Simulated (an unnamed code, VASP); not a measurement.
**AlN in two plane-wave programs**

Aim: how closely do two programs agree when they are given the same cell, functional and k mesh?

Calculated with the unnamed code; plane waves, with VASP 6.6.1 beside it; band structure at PBE.

The database entry behind the starting cell differs from later determinations by our own check (inner coordinate u about 0.002 short), so it need not match the best structure at ambient conditions.

**1. Starting point**

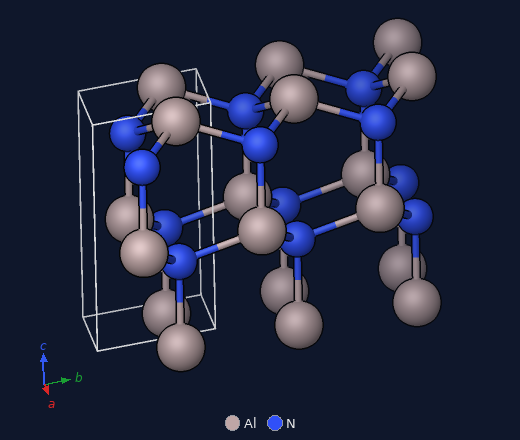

The starting structure, seen slightly off an axis (aluminium light grey, nitrogen blue). 2×3×1 cells are drawn. Some periodic images of atoms are drawn too.

**2. VASP: band structure, PBE**

The same path points are solved in both programs, so levels can be compared one by one.

Lines of VASP's logs that name or quote its potential files are left out.

Contents of INCAR:

```
SYSTEM = AlN
PREC = Accurate
ENCUT = 450
EDIFF = 1E-08
NELM = 100
ISMEAR = 0
SIGMA = 0.01
LREAL = .FALSE.
ALGO = Normal
GGA = PE
NBANDS = 14
LORBIT = 11
LWAVE = .TRUE.
LCHARG = .FALSE.
KPAR = 2
```

Contents of POSCAR:

```
AlN
1.0
    3.1130000000      0.0000000000      0.0000000000
   -1.5565000000      2.6959370820      0.0000000000
    0.0000000000      0.0000000000      4.9810000000
Al N
2 2
Direct
    0.6666666667      0.3333333333      0.5000000000
    0.3333333333      0.6666666667      0.0000000000
    0.6666666667      0.3333333333      0.8800000000
    0.3333333333      0.6666666667      0.3800000000
```

Contents of KPOINTS:

```
Automatic mesh
0
Gamma
3 3 2
0 0 0
```

Contents of KPOINTS_OPT:

```
Line mode
12
Line-mode
Reciprocal
  0.00000000   0.00000000   0.00000000 GAMMA
  0.50000000   0.00000000   0.00000000 M

  0.50000000   0.00000000   0.00000000 M
  0.33333333   0.33333333   0.00000000 K

  0.33333333   0.33333333   0.00000000 K
  0.00000000   0.00000000   0.00000000 GAMMA

  0.00000000   0.00000000   0.00000000 GAMMA
  0.00000000   0.00000000   0.50000000 A

  0.00000000   0.00000000   0.50000000 A
  0.50000000   0.00000000   0.50000000 L

  0.50000000   0.00000000   0.50000000 L
  0.33333333   0.33333333   0.50000000 H

  0.33333333   0.33333333   0.50000000 H
  0.00000000   0.00000000   0.50000000 A

  0.50000000   0.00000000   0.50000000 L
  0.50000000   0.00000000   0.00000000 M

  0.33333333   0.33333333   0.00000000 K
  0.33333333   0.33333333   0.50000000 H
```

The projector-augmented-wave data sets are Al_GW and N_GW (PBE family, release 64).

On the command line:

```console
$ mpirun -np 8 vasp_std
```

Numbers of over 12 decimals in the logs are rounded to 6 here.

The program printed:

```text
[banner, memory and clock lines left out]
running    8 mpi-ranks, on    1 nodes
 distrk:  each k-point on    4 cores,    2 groups
 distr:  one band on    1 cores,    4 groups

 POSCAR found type information on POSCAR AlN
 POSCAR found :  2 types and       4 ions
|                                                                             |
|           W    W    AA    RRRRR   N    N  II  N    N   GGGG   !!!           |
|           W    W   A  A   R    R  NN   N  II  NN   N  G    G  !!!           |
|           W    W  A    A  R    R  N N  N  II  N N  N  G       !!!           |
|           W WW W  AAAAAA  RRRRR   N  N N  II  N  N N  G  GGG   !            |
|           WW  WW  A    A  R   R   N   NN  II  N   NN  G    G                |
|           W    W  A    A  R    R  N    N  II  N    N   GGGG   !!!           |
|                                                                             |
|     For optimal performance we recommend to set                             |
|       NCORE = 2 up to number-of-cores-per-socket                            |
|     NCORE specifies how many cores store one orbital (NPAR=cpu/NCORE).      |
|     This setting can greatly improve the performance of VASP for DFT.       |
|     The default, NCORE=1 might be grossly inefficient on modern             |
|     multi-core architectures or massively parallel machines. Do your        |
|     Unfortunately you need to use the default for GW and RPA                |
|     calculations (for HF NCORE is supported but not extensively tested      |
|     yet).                                                                   |
|                                                                             |

 LDA part: xc-table for (Slater+PW92), standard interpolation
|                                                                             |
|           W    W    AA    RRRRR   N    N  II  N    N   GGGG   !!!           |
|           W    W   A  A   R    R  NN   N  II  NN   N  G    G  !!!           |
|           W    W  A    A  R    R  N N  N  II  N N  N  G       !!!           |
|           W WW W  AAAAAA  RRRRR   N  N N  II  N  N N  G  GGG   !            |
|           WW  WW  A    A  R   R   N   NN  II  N   NN  G    G                |
|           W    W  A    A  R    R  N    N  II  N    N   GGGG   !!!           |
|                                                                             |
|     The number of bands has been changed from the values supplied in        |
|     The orbitals not found in the WAVECAR file will be initialized with     |
|     random numbers, which is usually adequate. For correlated               |
|     calculations, however, you should redo the groundstate calculation.     |
|     I found NBANDS = 14. Now, NBANDS = 16.                                  |
|                                                                             |

 POSCAR, INCAR and KPOINTS ok, starting setup
 FFT: planning ... GRIDC
 FFT: planning ... GRID_SOFT
 FFT: planning ... GRID
 WAVECAR not read
 entering main loop
       N       E                     dE             d eps       ncg     rms          rms(c)
DAV:   1     0.523448291647E+02    0.52345E+02   -0.64698E+03   192   0.796E+02
DAV:   2    -0.306239071098E+02   -0.82969E+02   -0.68470E+02   288   0.236E+02
DAV:   3    -0.344170751848E+02   -0.37932E+01   -0.37777E+01   256   0.461E+01
DAV:   4    -0.344554831717E+02   -0.38408E-01   -0.38405E-01   224   0.581E+00
DAV:   5    -0.344564893064E+02   -0.10061E-02   -0.10061E-02   280   0.846E-01    0.122E+01
DAV:   6    -0.296458570380E+02    0.48106E+01   -0.10847E+01   264   0.313E+01    0.301E+00
DAV:   7    -0.296400636961E+02    0.57933E-02   -0.58371E-01   200   0.507E+00    0.213E+00
DAV:   8    -0.296354503674E+02    0.46133E-02   -0.77760E-02   200   0.423E+00    0.600E-01
DAV:   9    -0.296294123704E+02    0.60380E-02   -0.18138E-02   312   0.160E+00    0.112E-01
DAV:  10    -0.296297466945E+02   -0.33432E-03   -0.96332E-04   200   0.255E-01    0.624E-02
DAV:  11    -0.296297240026E+02    0.22692E-04   -0.14720E-04   288   0.135E-01    0.912E-03
DAV:  12    -0.296297264507E+02   -0.24481E-05   -0.51817E-06   208   0.169E-02    0.519E-03
DAV:  13    -0.296297259537E+02    0.49696E-06   -0.22937E-06   320   0.153E-02    0.858E-04
DAV:  14    -0.296297259605E+02   -0.68129E-08   -0.10892E-07   208   0.327E-03    0.148E-04
DAV:  15    -0.296297259658E+02   -0.52362E-08   -0.30174E-09   144   0.563E-04
   1 F= -.29629726E+02 E0= -.29629726E+02  d E =-.449551E-29
 Start KPOINTS_OPT (optional k-point list driver)
[...]
DAV:   5    -0.269536707540E+02   -0.60622E-02      256
DAV:   6    -0.269539582723E+02   -0.28752E-03      264
DAV:   7    -0.269539686032E+02   -0.10331E-04      248
DAV:   8    -0.269539692393E+02   -0.63610E-06      248
DAV:   9    -0.269539692674E+02   -0.28099E-07      232
DAV:  10    -0.269539692687E+02   -0.12587E-08      216
k-point batch [19-24\108]
       N       E                     dE             ncg
DAV:   1     0.330156832977E+03   -0.35729E+04      192
DAV:   2    -0.238287300469E+02   -0.35399E+03      280
DAV:   3    -0.406504143379E+02   -0.16822E+02      248
DAV:   4    -0.408312265745E+02   -0.18081E+00      256
DAV:   5    -0.408364037754E+02   -0.51772E-02      248
DAV:   6    -0.408366579019E+02   -0.25413E-03      288
DAV:   7    -0.408366691256E+02   -0.11224E-04      248
DAV:   8    -0.408366698035E+02   -0.67790E-06      272
DAV:   9    -0.408366698471E+02   -0.43604E-07      232
DAV:  10    -0.408366698492E+02   -0.20166E-08      232
[...]
k-point batch [103-108\108]
       N       E                     dE             ncg
DAV:   1     0.336298694658E+03   -0.38232E+04      192
DAV:   2    -0.191215092085E+02   -0.35542E+03      280
DAV:   3    -0.365889516875E+02   -0.17467E+02      264
DAV:   4    -0.368086428731E+02   -0.21969E+00      248
DAV:   5    -0.368152085853E+02   -0.65657E-02      256
DAV:   6    -0.368155021394E+02   -0.29355E-03      256
DAV:   7    -0.368155176758E+02   -0.15536E-04      280
DAV:   8    -0.368155185771E+02   -0.90129E-06      256
DAV:   9    -0.368155186097E+02   -0.32585E-07      240
DAV:  10    -0.368155186114E+02   -0.16768E-08      192
 writing wavefunctions
```

From OUTCAR (step 2):

```text
ion  position               nearest neighbor table
   1  0.667  0.333  0.500-   3 1.89   4 1.89   4 1.89   4 1.89
   2  0.333  0.667  0.000-   4 1.89   3 1.89   3 1.89   3 1.89
   3  0.667  0.333  0.880-   1 1.89   2 1.89   2 1.89   2 1.89
   4  0.333  0.667  0.380-   2 1.89   1 1.89   1 1.89   1 1.89

  LATTYP: Found a hexagonal cell.
 ALAT       =     3.1130000000
 C/A-ratio  =     1.6000642467

 Subroutine GETGRP returns: Found 12 space group operations
 (whereof  6 operations were pure point group operations)

The static configuration has the point symmetry C_3v.
 The point group associated with its full space group is C_6v.

 Found      6 irreducible k-points:

   k-points           NKPTS =      6   k-points in BZ     NKDIM =      6   number of bands    NBANDS=     16

   dimension x,y,z NGX =    24 NGY =   24 NGZ =   36
   dimension x,y,z NGXF=    48 NGYF=   48 NGZF=   72

   ENCUT  =  450.0 eV  33.07 Ry    5.75 a.u.   5.38  5.38  8.62*2*pi/ulx,y,z

   NELECT =      16.0000    total number of electrons

 k-points in reciprocal lattice and weights: Automatic mesh
   0.00000000  0.00000000  0.00000000       0.056
   0.33333333  0.00000000  0.00000000       0.333
   0.33333333  0.33333333  0.00000000       0.111
   0.00000000  0.00000000  0.50000000       0.056
   0.33333333  0.00000000  0.50000000       0.333
   0.33333333  0.33333333  0.50000000       0.111

 average (electrostatic) potential at core
       1 -50.0477       2 -50.0477       3 -59.9230       4 -59.9230

 E-fermi :   5.2372

 k-point     1 :       0.0000    0.0000    0.0000
  band No.  band energies     occupation
    ...
      4       4.3242      2.00000
      5       4.3242      2.00000
      6       4.9835      2.00000
      7       4.9835      2.00000
      8       5.1601      2.00000
      9       9.3571      0.00000
     10      11.7862      0.00000
     11      15.7603      0.00000
     12      16.2733      0.00000
     13      16.2733      0.00000
    ...

 k-point     2 :       0.3333    0.0000    0.0000
  band No.  band energies     occupation
    ...
      4       0.7264      2.00000
      5       1.8550      2.00000
      6       3.3362      2.00000
      7       4.2852      2.00000
      8       4.6429      2.00000
      9      11.3732      0.00000
     10      11.8401      0.00000
     11      13.1034      0.00000
     12      15.4738      0.00000
     13      16.4894      0.00000
    ...

 k-point     3 :       0.3333    0.3333    0.0000
  band No.  band energies     occupation
    ...
      4       1.3824      2.00000
      5       1.3824      2.00000
      6       2.7317      2.00000
      7       2.7677      2.00000
      8       2.7677      2.00000
      9      10.1730      0.00000
     10      13.5206      0.00000
     11      14.8339      0.00000
     12      14.8339      0.00000
     13      16.6950      0.00000
    ...

  Total        0.3820614      0.3820614      0.2849501      0.0000000      0.0000000      0.0000000
  in kB       14.6432771     14.6432771     10.9212918      0.0000000      0.0000000      0.0000000
  external PRESSURE =      13.4026153 kB  Pullay stress =       0.0000000 kB

  energy-cutoff  :      450.00
  volume of cell :       41.80
      direct lattice vectors                 reciprocal lattice vectors
     3.113000000  0.000000000  0.000000000     0.321233537  0.185464269  0.000000000
    -1.556500000  2.695937082  0.000000000     0.000000000  0.370928538  0.000000000
     0.000000000  0.000000000  4.981000000     0.000000000  0.000000000  0.200762899

 POSITION                                       TOTAL-FORCE (eV/Angst)
 -----------------------------------------------------------------------------------
      1.55650      0.89865      2.49050         0.000000     -0.000000     -0.198866
     -0.00000      1.79729      0.00000        -0.000000      0.000000     -0.198866
      1.55650      0.89865      4.38328         0.000000      0.000000      0.198866
     -0.00000      1.79729      1.89278        -0.000000     -0.000000      0.198866
 -----------------------------------------------------------------------------------
    total drift:                               -0.000000     -0.000000     -0.000225

  FREE ENERGIE OF THE ION-ELECTRON SYSTEM (eV)
  ---------------------------------------------------
  free  energy   TOTEN  =       -29.6297259658 eV

  energy  without entropy=      -29.6297259658  energy(sigma->0) =      -29.62972597

 total charge
# of ion       s       p       d       tot
------------------------------------------
    1        0.429   0.553   0.218   1.199
    2        0.429   0.553   0.218   1.199
    3        1.186   2.584   0.000   3.770
    4        1.186   2.584   0.000   3.770
--------------------------------------------------
tot          3.228   6.274   0.436   9.938

[... 3 further parts left out ...]
```

The run ends at a pressure of 1.34 GPa, with forces up to 0.20 eV/Å.

[end of part 1 of 2]

[Lines on the potential files, build, host, timing and source positions are cut from VASP's logs without a mark.]

[Logs are printed without paths, hosts, clocks, repeated set-up lines and the standing remarks that a program may print on its own settings, such as how far it seeks lower states.]

[Hosts, paths, dates, database ids (printed as entryN), source tags and the programs' standing remarks are cut or masked in the printed files.]
